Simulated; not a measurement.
# Tc of Tc (P6_3/mmc) from its phonons, part 2 of 2

Each step names its level of theory.

So far, log mean phonon energy ħω_log (meV): step 2 (resistivity: the database cell, unrelaxed, PBE) 15.8; step 3 (resistivity: PseudoDojo files, PBE PseudoDojo norm-conserving) 16.0.

**4. Coupling and resistivity: finite displacements**

Finite displacements in a supercell are the other road to force constants and couplings; here with the base functional.

This step: DFT PBE, scalar-relativistic, plane waves, PAW.

Contents of input.yaml:

```yaml
crystal:
  lattice:
    - [2.7511681375, 0.0, 0.0]
    - [-1.3755840688, 2.3825814971, 0.0]
    - [0.0, 0.0, 4.4032662231]
  atoms:
    - { symbol: Tc, position: [0.3333333333, 0.6666666667, 0.25] }
    - { symbol: Tc, position: [0.6666666667, 0.3333333333, 0.75] }
kpoints:
  mp_grid: { grid: [18, 18, 9] }
hamiltonian:
  xc: pbe
scf:
  occupations: { method: methfessel_paxton, width: 0.2 }
output:
  eigenvalues: true
phonons:
  method: fd
  supercell: [6, 6, 3]
  temperatures: { t_max: 1000, t_step: 50 }
  qpath:
    path:
      - [[0.0, 0.0, 0.0], [0.5, 0.0, 0.0], [0.33333333, 0.33333333, 0.0], [0.0, 0.0, 0.0], [0.0, 0.0, 0.5], [0.5, 0.0, 0.5], [0.33333333, 0.33333333, 0.5], [0.0, 0.0, 0.5]]
      - [[0.5, 0.0, 0.5], [0.5, 0.0, 0.0]]
    npoints: 6
  electrical_resistivity:
    mesh: [24, 24, 12]
    temperatures: [20.0, 50.0, 80.0, 100.0, 150.0, 200.0, 273.0, 300.0, 400.0, 500.0, 600.0, 800.0]
  superconductivity: { mesh: [24, 24, 12], eliashberg_equations: false }
  masses: [{ species: Tc, mass: 97.907 }]
```

On the command line:

```console
$ dft run input.yaml --threads 16 --pin off --max-ram 92160MiB --backend cuda --events-out ev --progress --plain --runs-dir out --max-vram 78GiB
```

Numbers of over 12 decimals in the logs are rounded to 6 here.

The program printed:

```text
[...]
Crystal: 216 atoms, lattice volume = 3117.192 Å³
Basis set: ecut = 500 eV, 79051 PW (Γ), exchange–correlation on 250×250×200 points (8 copies of the dense FFT grid, shifted against one another)
Bands: 2052, of which v1, the nominal top of the filled ones, is band 1620 counted from 1 (1619 counted from 0)
Symmetry: 2592 space group operations
k-points: 6 of 27
[...]
SCF iter   1: F=—  HF=-1165977.714502 eV  |F-HF|=—  |Δ(HF+E_count)|=         —  Δρ=6.80e-8  dr2=6.04e-11  ethr=1.00e-12  ⟨swp⟩=3.0  Hψ=29747  notcnv=0
[...]
SCF iter   2: F=-1165977.714502 eV  HF=-1165977.714502 eV  |F-HF|=1.86e-9  |Δ(HF+E_count)|=  4.66e-10  S|Δr|=    0.00e0  Δρ=4.01e-8  dr2=2.30e-11  ethr=1.00e-12  ⟨swp⟩=2.0  Hψ=22092  notcnv=0
SCF 1 converged in 2 iterations: F = -1165977.714502 eV  dr2 = 2.30e-11
[...]
Symmetry: 1 space group operations
k-points: 14 of 27 (time reversal used)
[...]
iter 1 solved again at ethr=6.79e-8 eV; its pass at ethr=3.10e-3 eV (dr2=2.20e-3 eV) is discarded
[...]
SCF iter   2: F=—  HF=-1165977.714477 eV  |F-HF|=—  |Δ(HF+E_count)|=   1.45e-2  S|Δr|=    0.00e0  Δρ=1.98e-5  dr2=4.42e-5  ethr=4.23e-9  ⟨swp⟩=1.9  Hψ=31071  notcnv=0
[...]
SCF iter   7: F=-1165977.714472 eV  HF=-1165977.714472 eV  |F-HF|=4.66e-10  |Δ(HF+E_count)|=    0.00e0  S|Δr|=    0.00e0  Δρ=5.80e-9  dr2=1.16e-12  ethr=1.00e-12  ⟨swp⟩=6.2  Hψ=103553  notcnv=0
SCF 2 converged in 7 iterations: F = -1165977.714472 eV  dr2 = 1.16e-12
[...]
the harmonic batch is taken at displacements of 0.00125 Å and a dr2 threshold of 1.6e-11 eV from here on, in place of 0.0025 Å and 6.3e-11 eV, a step that its levels, its solves or its constants may not bear out (scf.occupations.method, Limitations)
[...]
SCF iter   1: F=—  HF=-1165977.714502 eV  |F-HF|=—  |Δ(HF+E_count)|=         —  Δρ=5.70e-9  dr2=3.91e-13  ethr=1.00e-12  ⟨swp⟩=3.0  Hψ=29747  notcnv=0
SCF iter   2: F=-1165977.714502 eV  HF=-1165977.714502 eV  |F-HF|=1.16e-9  |Δ(HF+E_count)|=  9.31e-10  S|Δr|=    0.00e0  Δρ=3.34e-9  dr2=1.22e-13  ethr=1.00e-12  ⟨swp⟩=3.0  Hψ=26728  notcnv=0
SCF 3 converged in 2 iterations: F = -1165977.714502 eV  dr2 = 1.22e-13
[...]
SCF iter   7: F=-1165977.714494 eV  HF=-1165977.714494 eV  |F-HF|=0.00e0  |Δ(HF+E_count)|=    0.00e0  S|Δr|=    0.00e0  Δρ=3.48e-9  dr2=3.98e-13  ethr=1.00e-12  ⟨swp⟩=5.4  Hψ=95018  notcnv=0
SCF 4 converged in 7 iterations: F = -1165977.714494 eV  dr2 = 3.98e-13
[...]
Crystal: 2 atoms, lattice volume = 28.863 Å³
[...]
SCF 5 converged in 7 iterations: F = -10796.089949 eV  dr2 = 5.60e-11
[...]
SCF converged after 2 iterations
[...]
vibrations of 108 cells: unjudged by the run; compare a larger repeat
[...]
--- Superconductivity: potentials and phonons of a 6×6×3 supercell ---
[...]
mesh         λ    ħω_log (meV)  μ* declared at (meV)
       24×24×12    0.9898          15.684               17.958
        12×12×6    1.1128          14.488               17.581
          6×6×3    0.8468          15.873               18.202
  λ by the species' shares of the modes' patterns: Tc 0.9898
[...]
0.08     13.699        14.631             -             -             -             -              -
      0.10     12.474        13.246             -             -             -             -              -
      0.12     11.273        11.911             -             -             -             -              -
      0.13     10.683        11.262             -             -             -             -              -
      0.14     10.101        10.626             -             -             -             -              -
      0.16      8.963         9.394             -             -             -             -              -
      0.20      6.817         7.100             -             -             -             -              -
[...]
vibrations of 108 cells: unjudged by the run; compare a larger repeat
[...]
```

It took 4.8 min on 1 × NVIDIA GB200 with 16 threads of Arm Neoverse V2, shared host; peak memory 18 GiB.

This step gave:

| Quantity | Value |
| --- | --- |
| volume per atom | 14.43 Å³/atom |
| zero point energy | 0.05877 eV/cell |
| highest frequency, solved or plainly interpolated | 228.9 cm⁻¹ |
| Debye temperature (second moment) | 304 K |
| resistivity at 300 K | 16.7 μΩ cm, mean of the axes |
| coupling constant λ | 0.9898 |
| density of states at the Fermi level | 0.9272 states/eV a spin and cell |
| log mean phonon energy ħω_log | 15.68 meV |
| transport coupling constant λ_tr | 0.8805, 0.8805, 1.03 (xx, yy, zz) |
| Drude plasma energy | 7.389, 7.389, 9.151 eV (xx, yy, zz) |
| resistivity times mean free path | 5.812, 5.812, 3.892 × 10⁻¹⁶ Ω m² (xx, yy, zz) |
| second-moment phonon energy ħω₂ | 17.96 meV |
| coupling λ by branch | 0.242, 0.198, 0.179, 0.177, 0.0994, 0.0951 (branches by rank of frequency) |

Transition temperatures:

```csv
μ*,McMillan Tc (K),Allen–Dynes Tc (K)
0.08,13.7,14.6
0.1,12.5,13.2
0.12,11.3,11.9
0.13,10.7,11.3
0.14,10.1,10.6
0.16,8.96,9.39
0.2,6.82,7.1
```

The Eliashberg function α²F has structure finer than the step of the table below, so its rows give means over 2 meV, whole bins alone (the curve runs from 0.111 to 28.3 meV). Peaks (meV: height): α²F 14.7: 0.885, 18.1: 0.887, 25.8: 0.997; α²F tr 14.7: 0.794, 18.1: 0.830, 25.8: 1.05.

Table of Eliashberg function α²F by phonon energy; means over each step:

```csv
phonon energy (meV),α²F,α²F tr
2,5.2e-4,1.0e-4
4,0.0128,0.00873
6,0.0526,0.0380
8,0.0924,0.0689
10,0.133,0.108
12,0.216,0.195
14,0.510,0.480
16,0.552,0.527
18,0.652,0.641
20,0.573,0.585
22,0.323,0.313
24,0.196,0.187
26,0.674,0.690
```

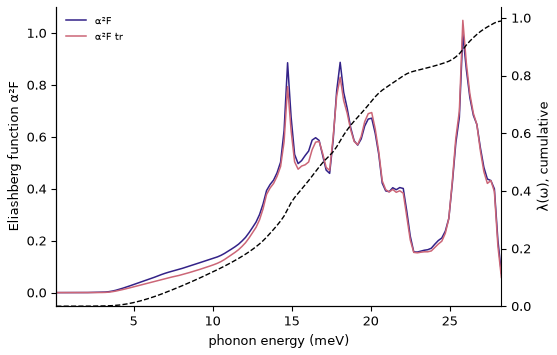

Eliashberg function α²F, plotted against phonon energy. The dashed line is the running λ.

**5. Summary of results**

| Property | Result |
| --- | --- |
| meshes | supercell 6×6×3, k 18×18×9, scattering 24×24×12 |
| coupling constant λ | 0.990 |
| log mean phonon energy ħω_log | 15.7 meV |
| Allen–Dynes Tc at μ* = 0.1 | 13.2 K |
| Allen–Dynes Tc at μ* = 0.13 | 11.3 K |

In words: In the last run (PBE, finite displacements, supercell 6×6×3, k 18×18×9, scattering 24×24×12), with λ = 0.99 and ħω_log = 15.7 meV, Tc at μ* = 0.13 is 11 K by McMillan's formula and 11 K by Allen and Dynes's. Raising μ* from 0.10 to 0.16 lowers the Allen–Dynes value from 13 to 9.4 K. By the run's own test λ is not converged in the fine mesh: it moves by 12 % between the two finest. The run's transport test calls it not converged in the mesh; ρ(300 K) moves by 11 % in the component that moves most. In 2 of the runs shown, the last among them, the self-energy step met imaginary modes and the program fell back to plain Fourier phonons, a sign of a lattice near an instability that the q mesh may not hold. Over the runs, λ takes the values 0.954, 0.969 and 0.990, in the order shown. μ* is a typed number, phonons are harmonic, and spin fluctuations are left out; at μ* = 0.13 McMillan's formula turns 1 % in λ into about 1.8 % in Tc.

[Logs are printed without paths, hosts, clocks, repeated set-up lines and the standing remarks that a program may print on its own settings, such as how far it seeks lower states.]

[Hosts, paths, dates, database ids (printed as entryN), source tags and the programs' standing remarks are cut or masked in the printed files.]
